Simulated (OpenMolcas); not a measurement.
# Rh²⁺ among point charges: CASSCF and CASPT2 levels and susceptibility

Aim: the splitting of the states of Rh²⁺ in the field of 6 point charges, its lowest levels with spin-orbit coupling and its magnetic susceptibility.

Program: OpenMolcas 26.06. Level of theory: state-averaged CASSCF and CASPT2, spin-orbit coupling by RASSI with atomic mean-field integrals. These are calculated values, not measurements, unless marked.

### Step 1. What is computed

- Species: Rh²⁺ (rhodium, Z = 45, 43 electrons)
- Basis: ANO-RCC-VDZP [6s5p3d1f], 43 functions
- Scalar Hamiltonian: DKH2, point nucleus
- Inactive shells: 1s 2s 2p 3s 3p 3d 4s 4p
- Active space: 7 electrons in 5 orbitals (4d)
- Some configurations of this space: 4d⁷
- Orbitals: optimised for each spin and parity, averaged over all roots

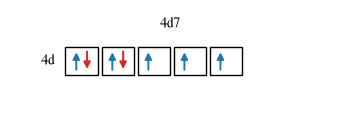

Outer shells as boxes.

The ion sits among 6 point charges of -1.7 e arranged as a trigonal antiprism (D3d), 2.11 Å from the ion, with a polar angle of 48.2° against the regular 54.74°.

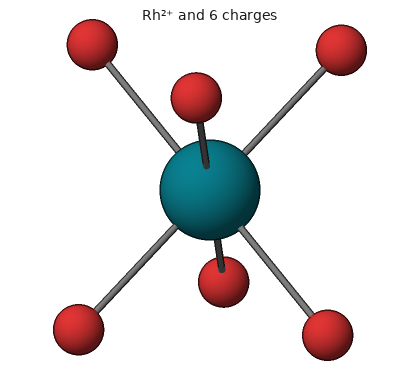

The ion and the point charges (red).

The work runs as a chain of OpenMolcas steps in one folder; each step below is one input file. Labels, J, g values, rates, χT and fits are worked out afterwards by a script from the matrices that RASSI stores. The input lists half of the charges; inversion (Group=XYZ) makes the rest.

### Step 2. GATEWAY and SEWARD: basis and integrals

a.inp reads:

```
&GATEWAY
Coord
1

Rh 0.0 0.0 0.0
Basis=ANO-RCC-VDZP
Group=XYZ
NoMove
AngMom=0.0 0.0 0.0
AMFI
XField
3 Angstrom 0
0.000000 1.572152 1.407280 -1.700000
1.361524 -0.786076 1.407280 -1.700000
1.361524 0.786076 -1.407280 -1.700000
&SEWARD
```

Launch:

```sh
$ OMP_NUM_THREADS=1 MOLCAS_MEM=1689 MOLCAS_PROJECT=a pymolcas a.inp > a.log
```

Standard output:

```text
Basis set label: RH.ANO-RCC...6S5P3D1F.

      Electronic valence basis set:
      ------------------
      Associated Effective Charge  45.000000 au
      Associated Actual Charge     45.000000 au
      Nuclear Model: Point charge

      Shell  nPrim  nBasis  Cartesian Spherical Contaminant
         s      21       6        X
         p      18       5        X
         d      13       3                 X
         f       6       1                 X
                  Relativistic Douglas-Kroll-Hess integrals:
                    - DKH order of Hamiltonian: 2
                    - DKH order of Properties : 0
                  Atomic mean-field integrals
```

### Step 3. CASSCF: quartets of even parity, 10 roots

a.inp reads:

```
&RASSCF
FileOrb=start.orb
Symmetry=1
Spin=4
nActEl=7 0 0
Inactive=9 9
Ras2=5 0
CIRoot=10 10 1
SDav=10
CIMx=300
Iter=120 100
PrWF=0.3
OrbListing=Nothing
MaxOrb=0
>>> COPY $Project.JobIph JOB001
```

start.orb holds the contracted functions of the basis, ordered by shell, or the orbitals of the step before.

Standard output, cut to the lines that bear on the results:

```text
[...]
      Number of active orbitals                  5
[...]
      Spin quantum number                      1.5
[...]
      Active orbitals                            5   0
[...]
      Number of CSFs                            10
      Number of root(s) required                10
[...]
      Convergence after 16 iterations
[...]
      Natural orbitals and occupation numbers for root  1
      sym 1:   1.005295   1.000000   1.994705   1.005295   1.994705
      Natural orbitals and occupation numbers for root  2
      sym 1:   1.994705   1.000000   1.994705   1.005295   1.005295
      Natural orbitals and occupation numbers for root  3
      sym 1:   1.999488   1.000512   1.000000   1.000512   1.999488
::    RASSCF root number  1 Total energy:  -4784.78707596
::    RASSCF root number  2 Total energy:  -4784.78707595
::    RASSCF root number  3 Total energy:  -4784.78023677
[...]
::    RASSCF root number  7 Total energy:  -4784.72405000
::    RASSCF root number  8 Total energy:  -4784.69440649
::    RASSCF root number  9 Total energy:  -4784.69440646
::    RASSCF root number 10 Total energy:  -4784.68594006
```

### Step 4. CASSCF: doublets of even parity, 40 roots

a.inp reads:

```
&RASSCF
FileOrb=start.orb
Symmetry=1
Spin=2
nActEl=7 0 0
Inactive=9 9
Ras2=5 0
CIRoot=40 40 1
SDav=40
CIMx=300
Iter=120 100
PrWF=0.3
OrbListing=Nothing
MaxOrb=0
>>> COPY $Project.JobIph JOB002
```

Standard output, cut to the lines that bear on the results:

```text
[...]
      Number of active orbitals                  5
[...]
      Spin quantum number                      0.5
[...]
      Active orbitals                            5   0
[...]
      Number of CSFs                            40
      Number of root(s) required                40
[...]
      Convergence after 10 iterations
[...]
      Natural orbitals and occupation numbers for root  1
      sym 1:   1.918745   1.009623   1.941705   0.149047   1.980880
      Natural orbitals and occupation numbers for root  2
      sym 1:   1.921151   0.149059   1.981948   1.009597   1.938245
      Natural orbitals and occupation numbers for root  3
      sym 1:   1.960038   1.002804   1.074316   1.002804   1.960039
::    RASSCF root number  1 Total energy:  -4784.73405802
::    RASSCF root number  2 Total energy:  -4784.73405801
::    RASSCF root number  3 Total energy:  -4784.72719266
[...]
::    RASSCF root number 27 Total energy:  -4784.63552162
::    RASSCF root number 28 Total energy:  -4784.63552161
::    RASSCF root number 29 Total energy:  -4784.62214008
::    RASSCF root number 30 Total energy:  -4784.62214008
```

### Step 5. RASSI: spin-orbit coupling between the states

a.inp reads:

```
&RASSI
NrOfJobIphs=2 10 40
1 2 3 4 5 6 7 8 9 10
1 2 3 4 5 6 7 8 9 10 11 12 13 14 15 16 17 18 19 20 21 22 23 24 25 26 27
28 29 30 31 32 33 34 35 36 37 38 39 40
IphNames
JOB001
JOB002
EJob
SpinOrbit
DIPRint=1.0
SOCoupling=1000.0
Subsets=2
Property=9
'ANGMOM' 1 'ANGMOM' 2 'ANGMOM' 3 'MLTPL  1' 1 'MLTPL  1' 2 'MLTPL  1' 3
'AMFI' 1 'AMFI' 2 'AMFI' 3
SOProperty=3
'ANGMOM' 1 'ANGMOM' 2 'ANGMOM' 3
```

Standard output:

```text
SPIN-FREE ENERGIES:
  (Shifted by EMIN (a.u.) =      -4784.7870759598)

 SF State       Relative EMIN(au)   Rel lowest level(eV)    D:o, cm**(-1)      L_eff

     1             0.0000000000        0.0000000000              0.0000         2.8
     2             0.0000000068        0.0000001848              0.0015         2.8
     3             0.0068391884        0.1861037965           1501.0283         2.7
     4             0.0363870706        0.9901426328           7986.0389         2.9
     5             0.0395523062        1.0762730799           8680.7278         2.8
     6             0.0395523288        1.0762736958           8680.7328         2.8
    11             0.0530179376        1.4426915787          11636.0923         3.8
    12             0.0530179452        1.4426917858          11636.0940         3.8
    13             0.0598833004        1.6295076180          13142.8653         4.1
     7             0.0630259622        1.7150238021          13832.5998         2.4
    14             0.0745106167        2.0275371697          16353.1901         4.2
    15             0.0745106213        2.0275372947          16353.1911         4.2
    16             0.0778227765        2.1176656309          17080.1252         3.6
    17             0.0780775783        2.1245991404          17136.0477         3.7
    18             0.0780775797        2.1245991772          17136.0480         3.7
    19             0.0886698296        2.4128289818          19460.7782         3.8
    20             0.0916399529        2.4936501533          20112.6449         2.8
    21             0.0916399593        2.4936503290          20112.6463         2.8
     8             0.0926694728        2.5216648162          20338.5984         1.0
     9             0.0926695027        2.5216656312          20338.6049         1.0
    22             0.0952023326        2.5905874433          20894.4968         2.8
    10             0.1011358956        2.7520479198          22196.7634         2.0
    23             0.1031446495        2.8067088969          22637.6339         4.0
    24             0.1031446958        2.8067101580          22637.6441         4.0
    25             0.1071565819        2.9158791381          23518.1513         3.9
    26             0.1120038480        3.0477799683          24582.0032         3.5
    27             0.1120038502        3.0477800302          24582.0037         3.5
    28             0.1139801699        3.1015584277          25015.7558         4.4
    29             0.1214328707        3.3043567473          26651.4345         4.3
    30             0.1214328760        3.3043568920          26651.4357         4.3
    31             0.1238101800        3.3690466282          27173.1936         4.1
    32             0.1324961053        3.6054026969          29079.5339         3.0
    33             0.1324961126        3.6054028967          29079.5355         3.0
    34             0.1354563249        3.6859543756          29729.2270         2.5
    35             0.1420773794        3.8661224467          31182.3805         3.5
    36             0.1420773882        3.8661226877          31182.3824         3.5
    37             0.1515543447        4.1240038110          33262.3339         4.2
    38             0.1515543497        4.1240039481          33262.3350         4.2
    39             0.1649358749        4.4881337971          36199.2403         2.8
    40             0.1649358771        4.4881338579          36199.2408         2.8
Eigenvalues of complex Hamiltonian:
   -----------------------------------
  (Shifted by EMIN (a.u.) =      -4784.7870759598)

 SO State       Relative EMIN(au)   Rel lowest level(eV)    D:o, cm**(-1)     J-value

     1            -0.0069126403        0.0000000000              0.0000         2.7
     2            -0.0069126403        0.0000000000              0.0000         2.7
     3            -0.0043219597        0.0704960101            568.5887         3.1
     4            -0.0043219597        0.0704960101            568.5887         3.1
     5            -0.0011311330        0.1573228277           1268.8942         3.2
     6            -0.0011311330        0.1573228277           1268.8942         3.2
     7             0.0030606161        0.2713861303           2188.8768         2.8
     8             0.0030606161        0.2713861303           2188.8768         2.8
     9             0.0046601330        0.3149112039           2539.9302         2.1
    10             0.0046601330        0.3149112039           2539.9302         2.1
    11             0.0067160952        0.3708567841           2991.1617         2.4
    12             0.0067160952        0.3708567841           2991.1617         2.4
    13             0.0344751990        1.1262204796           9083.5808         1.9
    14             0.0344751990        1.1262204796           9083.5808         1.9
    15             0.0354595282        1.1530054426           9299.6161         2.1
    16             0.0354595282        1.1530054426           9299.6161         2.1
    17             0.0371705733        1.1995653525           9675.1471         2.7
    18             0.0371705733        1.1995653525           9675.1471         2.7
    19             0.0383625816        1.2320015494           9936.7626         2.7
    20             0.0383625816        1.2320015494           9936.7626         2.7
    21             0.0386483741        1.2397783608           9999.4868         2.9
    22             0.0386483741        1.2397783608           9999.4868         2.9
    23             0.0410155695        1.3041930294          10519.0262         2.8
    24             0.0410155695        1.3041930294          10519.0262         2.8
    25             0.0510385520        1.5769322762          12718.8166         3.2
    26             0.0510385520        1.5769322762          12718.8166         3.2
    27             0.0529979783        1.6302509823          13148.8609         3.1
    28             0.0529979783        1.6302509823          13148.8609         3.1
    29             0.0593080183        1.8019559180          14533.7546         3.8
    30             0.0593080183        1.8019559180          14533.7546         3.8
    31             0.0624366614        1.8870906347          15220.4124         1.7
    32             0.0624366614        1.8870906347          15220.4124         1.7
    33             0.0627757642        1.8963180920          15294.8369         2.0
    34             0.0627757642        1.8963180920          15294.8369         2.0
    35             0.0709549532        2.1188851608          17089.9614         3.3
    36             0.0709549532        2.1188851608          17089.9614         3.3
    37             0.0749648570        2.2280002027          17970.0335         3.6
    38             0.0749648570        2.2280002027          17970.0335         3.6
    39             0.0778518423        2.3065590755          18603.6536         2.6
    40             0.0778518423        2.3065590755          18603.6536         2.6
    41             0.0780157501        2.3110192326          18639.6272         2.7
Weights of the five most important spin-orbit-free states for each spin-orbit state.

 SO State  Total energy (au)           Spin-free states, spin, and weights
 -------------------------------------------------------------------------------------------------------
    1        -0.006913       1 1.5  0.4661    2 1.5  0.4661    3 1.5  0.0523    4 1.5  0.0046   19 0.5  0.0042
    2        -0.006913       1 1.5  0.4661    2 1.5  0.4661    3 1.5  0.0523    4 1.5  0.0046   19 0.5  0.0042
    3        -0.004322       1 1.5  0.4634    2 1.5  0.4634    3 1.5  0.0378    5 1.5  0.0086    6 1.5  0.0086
    4        -0.004322       1 1.5  0.4634    2 1.5  0.4634    3 1.5  0.0378    5 1.5  0.0086    6 1.5  0.0086
    5        -0.001131       2 1.5  0.4238    1 1.5  0.4238    3 1.5  0.1123    5 1.5  0.0130    6 1.5  0.0130
    6        -0.001131       2 1.5  0.4238    1 1.5  0.4238    3 1.5  0.1123    5 1.5  0.0130    6 1.5  0.0130
    7         0.003061       2 1.5  0.4305    1 1.5  0.4305    3 1.5  0.0877    5 1.5  0.0149    6 1.5  0.0149
    8         0.003061       2 1.5  0.4305    1 1.5  0.4305    3 1.5  0.0877    5 1.5  0.0149    6 1.5  0.0149
    9         0.004660       3 1.5  0.8188    1 1.5  0.0542    2 1.5  0.0542    4 1.5  0.0477   12 0.5  0.0076
   10         0.004660       3 1.5  0.8188    1 1.5  0.0542    2 1.5  0.0542    4 1.5  0.0477   12 0.5  0.0076
   11         0.006716       3 1.5  0.7868    2 1.5  0.0948    1 1.5  0.0948    6 1.5  0.0060    5 1.5  0.0060
   12         0.006716       3 1.5  0.7868    2 1.5  0.0948    1 1.5  0.0948    6 1.5  0.0060    5 1.5  0.0060
```

These steps took 8.1 s in all on 1 thread of Intel Xeon 6975P-C (Granite Rapids), shared host.

Spin-free states, with their symmetry labels:

| state | degeneracy | E (cm-1) | free-ion L (%) |
| --- | --- | --- | --- |
| 4E | 2 | 0 | F (98) |
| 4A2 | 1 | 1501 | F (88) |
| 4A1 | 1 | 7986 | F (100) |
| 4E | 2 | 8681 | F (100) |
| 2E | 2 | 11636 | G (44) |
| 2A2 | 1 | 13143 | H (49) |
| 4A2 | 1 | 13833 | F (68) |
| 2E | 2 | 16353 | G (53) |
| 2A1 | 1 | 17080 | G (82) |
| 2E | 2 | 17136 | G (71) |
| 2A1 | 1 | 19461 | G (94) |
| 2E | 2 | 20113 | P (46) |
| 4E | 2 | 20339 | P (98) |
| 2A2 | 1 | 20894 | P (60) |
| 4A2 | 1 | 22197 | P (56) |
| 2E | 2 | 22638 | H (61) |
| 2A2 | 1 | 23518 | G (46) |
| 2E | 2 | 24582 | H (42) |
| 2A1 | 1 | 25016 | H (78) |
| 2E | 2 | 26651 | H (68) |
| 2A2 | 1 | 27173 | H (71) |
| 2E | 2 | 29080 | D (55) |
| 2A1 | 1 | 29729 | D (80) |
| 2E | 2 | 31182 | H (28) |

With spin-orbit coupling:

| E (cm-1) | Degeneracy | Label | 2S+1 | g |
| --- | --- | --- | --- | --- |
| 0.0 | 2 | E1/2 | 4 | 1.26 1.26 9.13 |
| 568.6 | 2 | E1/2 | 4 | 0.77 0.77 5.01 |
| 1269 | 2 | E3/2 | 4 | 0.00 0.00 1.40 |
| 2189 | 2 | E1/2 | 4 | 0.80 0.80 1.97 |
| 2540 | 2 | E3/2 | 4 | 0.00 0.00 6.90 |
| 2991 | 2 | E1/2 | 4 | 1.92 2.89 2.89 |
| 9084 | 2 | E3/2 | 4 | 0.00 0.00 6.13 |
| 9300 | 2 | E1/2 | 4 | 2.59 3.19 3.19 |
| 9675 | 2 | E1/2 | 4 | 0.43 0.43 6.81 |
| 9937 | 2 | E3/2 | 4 | 0.00 0.00 3.41 |
| 9999 | 2 | E1/2 | 4 | 0.38 1.94 1.94 |
| 10519 | 2 | E1/2 | 4 | 2.45 2.45 2.98 |
| 12719 | 2 | E1/2 | 2 | 1.01 1.55 1.55 |
| 13149 | 2 | E3/2 | 2 | 0.00 0.00 3.61 |
| 14534 | 2 | E1/2 | 2 | 2.58 3.35 3.35 |
| 15220 | 2 | E3/2 | 4 | 0.00 0.00 4.01 |
| 15295 | 2 | E1/2 | 4 | 1.41 3.42 3.42 |
| 17090 | 2 | E3/2 | 2 | 0.00 0.00 1.65 |
| 17970 | 2 | E1/2 | 2 | 0.64 0.64 3.19 |
| 18604 | 2 | E3/2 | 2 | 0.00 0.00 3.75 |
| 18640 | 2 | E1/2 | 2 | 0.40 0.40 0.41 |
| 19307 | 2 | E1/2 | 2 | 0.54 0.64 0.64 |
| 20282 | 2 | E1/2 | 2 | 1.03 1.03 1.72 |
| 20397 | 2 | E3/2 | 4 | 0.00 0.00 3.33 |

The table of states holds 24 of 33 computed; the rest, higher up, is left out. Principal g values are given for doublets only; a zero marks a field direction without first-order Zeeman splitting.

Powder χT (cm³ K/mol): 2.71 at 2 K, 2.72 at 5 K, 2.74 at 10 K, 2.77 at 20 K, 2.87 at 50 K, 3.04 at 100 K, 3.20 at 150 K, 3.33 at 200 K, 3.44 at 250 K, 3.53 at 300 K.

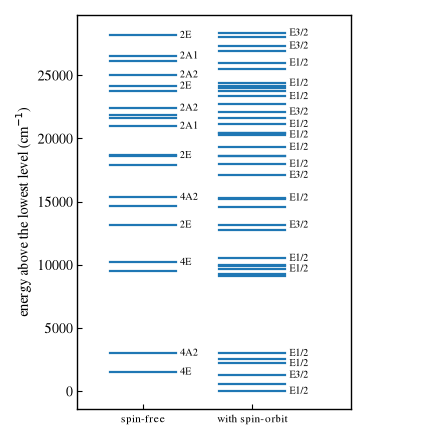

The states in the field without (left) and with (right) spin-orbit coupling.

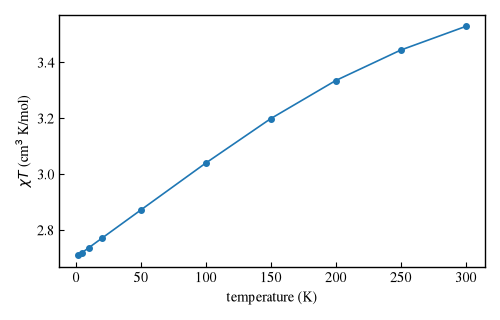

χT against temperature.

Orbitals of the lowest block (energies include the constant potential of the surroundings):

```csv
shell,space,energy (hartree),mean occupation,⟨r²⟩ (bohr²)
1s,inactive,-855.7873,2.000,0.00140
2s,inactive,-125.6791,2.000,0.0236
2p,inactive,-112.2872,6.000,0.0187
3s,inactive,-22.4027,2.000,0.173
3p,inactive,-17.8720,6.000,0.175
3d,inactive,-10.6084,10.000,0.163
4s,inactive,-2.0636,2.000,1.10
4p,inactive,-0.6787,6.000,1.33
4d,RAS2,,7.000,4.06
```

### Step 6. CASPT2: IPEA 0.25, imaginary shift 0.1 (closed shells correlated: 4s 4p)

a.inp reads:

```
>>> COPY JOB001 $Project.JobIph
&CASPT2
Multistate=10 1 2 3 4 5 6 7 8 9 10
NoMult
Frozen=8 6
IPEA=0.25
Imaginary=0.1
MaxIter=60
WThr=0.0 0.3 0.05
PrWF=0.5
NoMix
>>> COPY JOB002 $Project.JobIph
&CASPT2
Multistate=40 1 2 3 4 5 6 7 8 9 10 11 12 13 14 15 16 17 18 19 20 21 22
23 24 25 26 27 28 29 30 31 32 33 34 35 36 37 38 39 40
NoMult
Frozen=8 6
IPEA=0.25
Imaginary=0.1
MaxIter=60
WThr=0.0 0.3 0.05
PrWF=0.5
NoMix
```

Standard output, cut to the lines that bear on the results:

```text
[...]
      Active orbitals                            5   0
[...]
      E2 (Variational):          -0.3556059089
      Total energy:           -4785.1426818687
[...]
::    CASPT2 Root  1     Total energy:  -4785.14268187
::    CASPT2 Root  2     Total energy:  -4785.14248159
[...]
::    CASPT2 Root 27     Total energy:  -4784.97022948
::    CASPT2 Root 28     Total energy:  -4784.97022977
::    CASPT2 Root 29     Total energy:  -4784.99278451
::    CASPT2 Root 30     Total energy:  -4784.99271732
```

Time for this run: 2.5 s (1 thread of Intel Xeon 6975P-C (Granite Rapids), shared host).

SS-CASPT2: lowest energy less the reference's lowest, -0.3555 hartree; reference weights 0.833 to 0.929, a spread that points to intruder states, a small active space or orbitals unfit for some roots.

Spin-free states, with their symmetry labels:

```
state  degeneracy  E (cm-1)  free-ion L (%)
   4E           2         0          F (98)
  4A2           1      6476          F (88)
   2E           2      9259          G (44)
   4E           2     11137         F (100)
  4A1           1     13457         F (100)
   2E           2     15133          G (53)
  2A1           1     15857          G (82)
   2E           2     16273          G (71)
  2A2           1     16276          H (49)
  2A2           1     17706          P (60)
   2E           2     18111          P (46)
  4A2           1     19134          F (68)
   4E           2     19369          P (98)
  2A1           1     22142          G (94)
   2E           2     24949          H (42)
  2A2           1     25349          G (46)
   2E           2     26101          H (68)
   2E           2     26176          H (61)
   2E           2     27437          D (55)
  4A2           1     27705          P (56)
  2A1           1     27814          H (78)
  2A2           1     29725          H (71)
   2E           2     29807          H (28)
  2A1           1     30309          D (80)
```

With spin-orbit coupling:

| E (cm-1) | Degeneracy | Label | 2S+1 | g |
| --- | --- | --- | --- | --- |
| 0 | 2 | E1/2 | 4 | 0.28 0.28 9.64 |
| 550 | 2 | E1/2 | 4 | 0.16 0.16 5.62 |
| 1300 | 2 | E3/2 | 4 | 0.00 0.00 1.59 |
| 2140 | 2 | E1/2 | 4 | 0.10 0.10 2.45 |
| 6950 | 2 | E3/2 | 4 | 0.00 0.00 7.29 |
| 7360 | 2 | E1/2 | 4 | 2.24 4.06 4.06 |
| 10470 | 2 | E1/2 | 2 | 0.98 0.98 0.98 |
| 10930 | 2 | E3/2 | 2 | 0.00 0.00 3.20 |
| 11900 | 2 | E1/2 | 4 | 0.34 0.34 6.81 |
| 12040 | 2 | E3/2 | 4 | 0.00 0.00 3.42 |
| 12170 | 2 | E1/2 | 4 | 0.58 2.31 2.31 |
| 12710 | 2 | E1/2 | 4 | 2.84 2.86 2.86 |
| 14090 | 2 | E3/2 | 4 | 0.00 0.00 5.57 |
| 14530 | 2 | E1/2 | 4 | 1.72 3.53 3.53 |
| 15960 | 2 | E3/2 | 2 | 0.00 0.00 1.41 |
| 16480 | 2 | E1/2 | 2 | 0.38 0.38 0.90 |
| 17190 | 2 | E1/2 | 2 | 0.82 1.18 1.18 |
| 17500 | 2 | E1/2 | 2 | 1.74 1.93 1.93 |
| 17630 | 2 | E3/2 | 2 | 0.00 0.00 3.41 |
| 18250 | 2 | E1/2 | 2 | 0.12 0.90 0.90 |
| 18620 | 2 | E3/2 | 2 | 0.00 0.00 1.67 |
| 18680 | 2 | E1/2 | 2 | 0.17 0.17 2.49 |
| 19290 | 2 | E1/2 | 2 | 0.85 0.85 1.12 |
| 20030 | 2 | E3/2 | 4 | 0.00 0.00 3.74 |

Powder χT (cm³ K/mol): 2.91 at 2 K, 2.92 at 5 K, 2.94 at 10 K, 2.96 at 20 K, 3.04 at 50 K, 3.17 at 100 K, 3.28 at 150 K, 3.38 at 200 K, 3.45 at 250 K, 3.50 at 300 K.

### Step 7. The methods side by side

A. CASSCF
B. SS-CASPT2, IPEA 0.25, imaginary shift 0.1 (closed shells correlated: 4s 4p)

```
method  ground state  first state of that spin (cm-1)  first gap with spin-orbit (cm-1)  χT at 300 K
     A            4E                         4A2 1501                             568.6         3.53
     B            4E                         4A2 6476                             554.0         3.50
```

(Continued in part 2 of 2.)
